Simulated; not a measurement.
# CHBS (triplet): one geometry, many settings at distance C2–H4 = 0.879 Å

What do other methods and options give for CHBS (triplet) at this geometry, and how long do they take?

Program: an electronic-structure code, Gaussian basis. Level of theory: the settings change from run to run. These are calculated values, not measurements.

19 further runs of the same task are left out: 2 for a mislabelled method, 13 that didn't finish, 4 set aside as unsound or not needed.

### Step 1. What is computed

The geometry derives from a PBE0/def2-TZVP stationary point (not a proven minimum). One bond is set to the value named and the two fragments are kept rigid.

4 atoms, charge 0, spin multiplicity 3.

Atoms are counted from 1 here; the program's logs count them from 0.

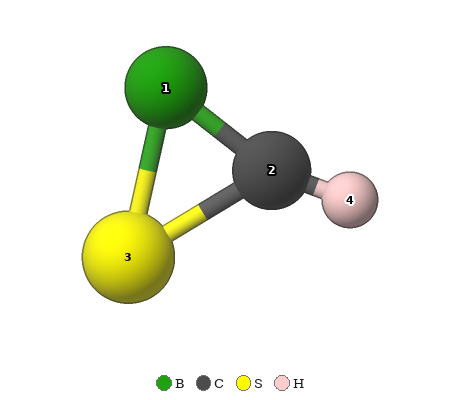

The structure; boron green, carbon dark grey, sulfur yellow, hydrogen pink; atoms are numbered from 1 in the order of the file.

### Step 2. BCCD(T) on UHF/6-31G*

The input, in.yaml:

```yaml
crystal:
  periodic: [false, false, false]
  atoms:
    - {symbol: B, position_ang: [0.000000, -0.937626, 0.807149]}
    - {symbol: C, position_ang: [0.000000, 0.459609, 1.028395]}
    - {symbol: S, position_ang: [0.000000, 0.104802, -0.702012]}
    - {symbol: H, position_ang: [0.000000, 1.246096, 1.420923]}
basis:
  gaussian: {orbitals: "6-31G*"}
magnetization: {spin_polarized: true, initial_magnetization: 2}
correlation: {method: bccd_t, electrons: outside_noble_gas, diis_vectors: 1}
scf: {omitted_lower_state_checks: [cluster_reference]}
output: {forces: true}
```

The run is started by

```
$ dft run in.yaml --threads 1 --pin off --events-out ev --progress --plain --max-ram 2393MiB
```

Standard output:

```text
Functional definition: HF
  name "HF"
  cite "Fock, Z. Phys. 61, 126 (1930) doi:10.1007/BF01340294"
  parent pbe
  exchange = exact_x
  correlation = 0
these checks for a lower state are left out or cut short: cluster_reference
486 factors; integrals over basis functions are off by at most 1.2e-3 eV
mean field evaluation 1: about -12528.7976 eV, gradient 1.4e1 eV
mean field evaluation 2: about -12528.8569 eV, gradient 1.4e1 eV
mean field evaluation 4: about -12530.4766 eV, gradient 2.7e0 eV
mean field evaluation 8: about -12530.5927 eV, gradient 2.5e-1 eV
mean field evaluation 16: about -12530.5955 eV, gradient 1.6e-6 eV
mean field -12530.59554589 eV, -460.4908927686 hartree, gradient 1.6e-6 eV, S^2 2.023920; 0 other end points of the search recorded, 0 dependent functions left out
7 core orbitals not correlated: weight in the atoms' cores, before any rotation towards them, 1.000 or more for the frozen orbitals, at most 0.000 for the correlated occupied ones
reference -12530.59554589 eV, -460.4908927686 hartree; 8, 6 occupied and 36, 38 virtual orbitals, 486 factors
second order -7.94872624 eV of doubles, -0.00000000 eV of singles
cycle   1  -8.32750843 eV  change   -3.8e-1 eV  update   8.6e-2
cycle   2  -8.58918430 eV  change   -2.6e-1 eV  update   3.3e-2
cycle   3  -8.59947522 eV  change   -1.0e-2 eV  update   2.3e-2
cycle   4  -8.63651033 eV  change   -3.7e-2 eV  update   1.5e-2
cycle   5  -8.64015585 eV  change   -3.6e-3 eV  update   1.1e-2
cycle   6  -8.64842815 eV  change   -8.3e-3 eV  update   7.0e-3
cycle   7  -8.64608699 eV  change    2.3e-3 eV  update   5.3e-3
cycle   8  -8.64858101 eV  change   -2.5e-3 eV  update   4.0e-3
cycle   9  -8.64735240 eV  change    1.2e-3 eV  update   3.1e-3
cycle  10  -8.64887131 eV  change   -1.5e-3 eV  update   2.1e-3
cycle  11  -8.64795147 eV  change    9.2e-4 eV  update   1.5e-3
cycle  12  -8.64845961 eV  change   -5.1e-4 eV  update   1.2e-3
cycle  13  -8.64803008 eV  change    4.3e-4 eV  update   9.0e-4
cycle  14  -8.64837304 eV  change   -3.4e-4 eV  update   6.6e-4
cycle  15  -8.64805365 eV  change    3.2e-4 eV  update   4.7e-4
cycle  16  -8.64821556 eV  change   -1.6e-4 eV  update   3.4e-4
cycle  17  -8.64808889 eV  change    1.3e-4 eV  update   2.7e-4
cycle  18  -8.64816898 eV  change   -8.0e-5 eV  update   2.1e-4
cycle  19  -8.64806863 eV  change    1.0e-4 eV  update   1.5e-4
cycle  20  -8.64812410 eV  change   -5.5e-5 eV  update   1.1e-4
cycle  21  -8.64808278 eV  change    4.1e-5 eV  update   8.0e-5
cycle  22  -8.64810352 eV  change   -2.1e-5 eV  update   6.2e-5
cycle  23  -8.64807502 eV  change    2.9e-5 eV  update   4.7e-5
cycle  24  -8.64809256 eV  change   -1.8e-5 eV  update   3.3e-5
cycle  25  -8.64807779 eV  change    1.5e-5 eV  update   2.4e-5
cycle  26  -8.64808446 eV  change   -6.7e-6 eV  update   1.9e-5
cycle  27  -8.64807696 eV  change    7.5e-6 eV  update   1.4e-5
cycle  28  -8.64808178 eV  change   -4.8e-6 eV  update   1.1e-5
cycle  29  -8.64807672 eV  change    5.1e-6 eV  update   7.5e-6
cycle  30  -8.64807905 eV  change   -2.3e-6 eV  update   5.6e-6
cycle  31  -8.64807702 eV  change    2.0e-6 eV  update   4.4e-6
cycle  32  -8.64807827 eV  change   -1.3e-6 eV  update   3.4e-6
cycle  33  -8.64807654 eV  change    1.7e-6 eV  update   2.4e-6
cycle  34  -8.64807750 eV  change   -9.6e-7 eV  update   1.7e-6
cycle  35  -8.64807683 eV  change    6.7e-7 eV  update   1.3e-6
cycle  36  -8.64807710 eV  change   -2.7e-7 eV  update   1.0e-6
perturbative correction -0.42852352 eV, -0.0157479488 hartree
the calculation of the forces begins
Total energy: -12539.67214650 eV, -460.8244516889 hartree
Atom 0 at     0.000000    -0.937626     0.807149 Å, force     0.000000    -0.545905     0.190073 eV/Å
Atom 1 at     0.000000     0.459609     1.028395 Å, force    -0.000000   -12.099562    -5.550536 eV/Å
Atom 2 at     0.000000     0.104802    -0.702012 Å, force     0.000000     0.060223    -0.881692 eV/Å
Atom 3 at     0.000000     1.246096     1.420923 Å, force     0.000000    12.585243     6.242155 eV/Å
Dipole moment:    -0.000000     0.180238     0.057388 e Å
Checks for a lower state left out: cluster_reference
```

It took 9.5 s on 1 thread of Arm Neoverse V1, shared host.

From the report: ⟨S²⟩ of the determinant 2.024 (pure triplet: 2.00); correlation -9.0766 eV; largest double amplitude 0.05.

### Step 3. MP2 on UHF/cc-pVDZ

Edit in.yaml of step 2 so:

```diff
@@ -8,6 +8,6 @@
 basis:
-  gaussian: {orbitals: "6-31G*"}
+  gaussian: {orbitals: cc-pVDZ}
 magnetization: {spin_polarized: true, initial_magnetization: 2}
-correlation: {method: bccd_t, electrons: outside_noble_gas, diis_vectors: 1}
-scf: {omitted_lower_state_checks: [cluster_reference]}
+correlation: {method: mp2, electrons: outside_noble_gas}
+accuracy: high
 output: {forces: true}
```

Same command.

Standard output:

```text
Functional definition: HF
  name "HF"
  cite "Fock, Z. Phys. 61, 126 (1930) doi:10.1007/BF01340294"
  parent pbe
  exchange = exact_x
  correlation = 0
1125 factors; integrals over basis functions are off by at most 3.5e-9 eV
mean field evaluation 1: about -12529.1788 eV, gradient 1.5e1 eV
mean field evaluation 2: about -12529.2922 eV, gradient 1.5e1 eV
mean field evaluation 4: about -12531.1243 eV, gradient 2.8e0 eV
mean field evaluation 8: about -12531.2608 eV, gradient 2.2e-1 eV
mean field evaluation 16: about -12531.2630 eV, gradient 9.9e-7 eV
mean field -12531.26296929 eV, -460.5154201265 hartree, gradient 3.0e-8 eV, S^2 2.027437; 0 other end points of the search recorded, 0 dependent functions left out
7 core orbitals not correlated: weight in the atoms' cores, before any rotation towards them, 1.000 or more for the frozen orbitals, at most 0.000 for the correlated occupied ones
reference -12531.26296929 eV, -460.5154201265 hartree; 8, 6 occupied and 36, 38 virtual orbitals, 1125 factors
second order -8.17877116 eV of doubles, -0.00000000 eV of singles
the calculation of the forces begins
Total energy: -12539.44174046 eV, -460.8159844229 hartree
Atom 0 at     0.000000    -0.937626     0.807149 Å, force     0.000000    -0.746700     0.623311 eV/Å
Atom 1 at     0.000000     0.459609     1.028395 Å, force    -0.000000   -12.805439    -5.934693 eV/Å
Atom 2 at     0.000000     0.104802    -0.702012 Å, force     0.000000     0.394464    -1.174945 eV/Å
Atom 3 at     0.000000     1.246096     1.420923 Å, force     0.000000    13.157676     6.486327 eV/Å
Dipole moment:     0.000000     0.174820     0.001229 e Å
```

Wall time 2.5 s (1 thread of Arm Neoverse V1, shared host).

From the report: ⟨S²⟩ of the determinant 2.027 (pure triplet: 2.00).

### Step 4. BCCD(T) on UHF/6-31G

Edit in.yaml of step 3 so:

```diff
@@ -8,6 +8,5 @@
 basis:
-  gaussian: {orbitals: cc-pVDZ}
+  gaussian: {orbitals: 6-31G}
 magnetization: {spin_polarized: true, initial_magnetization: 2}
-correlation: {method: mp2, electrons: outside_noble_gas}
-accuracy: high
+correlation: {method: bccd_t, electrons: outside_noble_gas}
 output: {forces: true}
```

Same command.

Standard output:

```text
Functional definition: HF
  name "HF"
  cite "Fock, Z. Phys. 61, 126 (1930) doi:10.1007/BF01340294"
  parent pbe
  exchange = exact_x
  correlation = 0
425 factors; integrals over basis functions are off by at most 2.4e-4 eV
mean field evaluation 1: about -12526.9307 eV, gradient 1.2e1 eV
mean field evaluation 2: about -12527.0252 eV, gradient 1.2e1 eV
mean field evaluation 4: about -12528.4758 eV, gradient 2.3e0 eV
mean field evaluation 8: about -12528.5793 eV, gradient 2.6e-1 eV
mean field evaluation 16: about -12526.9309 eV, gradient 1.2e1 eV
mean field evaluation 32: about -12525.2264 eV, gradient 1.5e0 eV
mean field evaluation 64: about -12525.0941 eV, gradient 2.4e-2 eV
mean field -12528.58292694 eV, -460.4169303867 hartree, gradient 7.3e-6 eV, S^2 2.017747; 2 other end points of the search recorded, 0 dependent functions left out
determinant -12528.58292694 eV, -460.4169303867 hartree, with singles and doubles -12533.71984956 eV, -460.6057088111 hartree
determinant -12525.19317715 eV, -460.2923593794 hartree, with singles and doubles -12530.08745768 eV, -460.4722208713 hartree
determinant -12525.09411047 eV, -460.2887187459 hartree, with singles and doubles -12530.03396984 eV, -460.4702552294 hartree
7 core orbitals not correlated: weight in the atoms' cores, before any rotation towards them, 1.000 or more for the frozen orbitals, at most 0.000 for the correlated occupied ones
reference -12528.58292694 eV, -460.4169303867 hartree; 8, 6 occupied and 18, 20 virtual orbitals, 425 factors
second order -4.51621310 eV of doubles, -0.00000000 eV of singles
cycle   1  -5.11432519 eV  change    2.3e-2 eV  update   2.1e-2
cycle   2  -5.10727690 eV  change    7.0e-3 eV  update   6.3e-3
cycle   3  -5.10833445 eV  change   -1.1e-3 eV  update   4.1e-3
cycle   4  -5.10540329 eV  change    2.9e-3 eV  update   2.5e-3
cycle   5  -5.10602417 eV  change   -6.2e-4 eV  update   1.1e-3
cycle   6  -5.10620806 eV  change   -1.8e-4 eV  update   3.9e-4
cycle   7  -5.10627157 eV  change   -6.4e-5 eV  update   1.8e-4
cycle   8  -5.10637232 eV  change   -1.0e-4 eV  update   7.3e-5
cycle   9  -5.10636990 eV  change    2.4e-6 eV  update   2.7e-5
cycle  10  -5.10636502 eV  change    4.9e-6 eV  update   1.1e-5
cycle  11  -5.10636319 eV  change    1.8e-6 eV  update   4.7e-6
cycle  12  -5.10636089 eV  change    2.3e-6 eV  update   2.1e-6
cycle  13  -5.10636073 eV  change    1.6e-7 eV  update   8.8e-7
perturbative correction -0.23020082 eV, -0.0084597243 hartree
the calculation of the forces begins
Total energy: -12533.91948850 eV, -460.6130454065 hartree
Atom 0 at     0.000000    -0.937626     0.807149 Å, force     0.000000    -2.162071     1.769844 eV/Å
Atom 1 at     0.000000     0.459609     1.028395 Å, force     0.000000   -10.966692    -3.651953 eV/Å
Atom 2 at     0.000000     0.104802    -0.702012 Å, force    -0.000000     0.617432    -4.655790 eV/Å
Atom 3 at     0.000000     1.246096     1.420923 Å, force     0.000000    12.511331     6.537898 eV/Å
Dipole moment:     0.000000     0.152378     0.091612 e Å
```

Wall time 2.5 s (1 thread of Arm Neoverse V1, shared host).

From the report: ⟨S²⟩ of the determinant 2.018 (pure triplet: 2.00); correlation -5.3366 eV; largest double amplitude 0.06.

### Step 5. CCSD on UHF/STO-3G

Edit in.yaml of step 4 so:

```diff
@@ -8,5 +8,4 @@
 basis:
-  gaussian: {orbitals: 6-31G}
+  gaussian: {orbitals: STO-3G}
 magnetization: {spin_polarized: true, initial_magnetization: 2}
-correlation: {method: bccd_t, electrons: outside_noble_gas}
-output: {forces: true}
+correlation: {method: ccsd, electrons: all}
```

Launched as before.

Standard output:

```text
Functional definition: HF
  name "HF"
  cite "Fock, Z. Phys. 61, 126 (1930) doi:10.1007/BF01340294"
  parent pbe
  exchange = exact_x
  correlation = 0
243 factors; integrals over basis functions are off by at most 7.9e-5 eV
mean field evaluation 1: about -12388.8087 eV, gradient 9.7e0 eV
mean field evaluation 2: about -12388.8608 eV, gradient 9.7e0 eV
mean field evaluation 4: about -12390.2184 eV, gradient 2.1e0 eV
mean field evaluation 8: about -12390.3163 eV, gradient 2.0e-3 eV
mean field evaluation 16: about -12390.2676 eV, gradient 3.0e-1 eV
mean field -12390.31567173 eV, -455.3357024785 hartree, gradient 9.8e-6 eV, S^2 2.020588; 0 other end points of the search recorded, 0 dependent functions left out
reference -12390.31567173 eV, -455.3357024785 hartree; 15, 13 occupied and 5, 7 virtual orbitals, 243 factors
second order -3.10050518 eV of doubles, -0.00000000 eV of singles
cycle   1  -3.46822175 eV  change   -3.7e-1 eV  update   8.7e-2
cycle   2  -3.71983627 eV  change   -2.5e-1 eV  update   4.1e-2
cycle   3  -3.82713257 eV  change   -1.1e-1 eV  update   2.3e-2
cycle   4  -3.84719131 eV  change   -2.0e-2 eV  update   1.1e-2
cycle   5  -3.85065372 eV  change   -3.5e-3 eV  update   4.8e-3
cycle   6  -3.85123707 eV  change   -5.8e-4 eV  update   2.1e-3
cycle   7  -3.85111890 eV  change    1.2e-4 eV  update   9.0e-4
cycle   8  -3.85151022 eV  change   -3.9e-4 eV  update   3.6e-4
cycle   9  -3.85130202 eV  change    2.1e-4 eV  update   1.3e-4
cycle  10  -3.85129405 eV  change    8.0e-6 eV  update   5.3e-5
cycle  11  -3.85130495 eV  change   -1.1e-5 eV  update   2.1e-5
Total energy: -12394.16697668 eV, -455.4772353249 hartree
```

It took 0.36 s on 1 thread of Arm Neoverse V1, shared host.

From the report: ⟨S²⟩ of the determinant 2.021 (pure triplet: 2.00); correlation -3.8513 eV; T1 0.023; largest double amplitude 0.08.

### Step 6. The runs in one table

Where basis and cores are those of an earlier UCCSDT(Q)/cc-pVDZ run (-12540.6235 eV), and the state is the same kind, the miss against it is given.

```
                level         correlated  functions  energy (eV)  from UCCSDT(Q) (meV)    time
BCCD(T) on UHF/6-31G*  outside noble gas         51  -12539.6721                         9.5 s
   MP2 on UHF/cc-pVDZ  outside noble gas         51  -12539.4417                1181.7   2.5 s
 BCCD(T) on UHF/6-31G  outside noble gas         33  -12533.9195                         2.5 s
   CCSD on UHF/STO-3G                all         20  -12394.1670                        0.36 s
```

### Step 7. What came out

| quantity | value |
| --- | --- |
| runs | 4 |
| quickest | CCSD on UHF/STO-3G, 0.36 s |
| slowest | BCCD(T) on UHF/6-31G*, 9.5 s |

Total energies in different bases, with other cores or another treatment of relativity can't be set against each other. BCCD(T) on UHF/6-31G* took 26 times as long as CCSD on UHF/STO-3G; the jobs differ in more than the method.
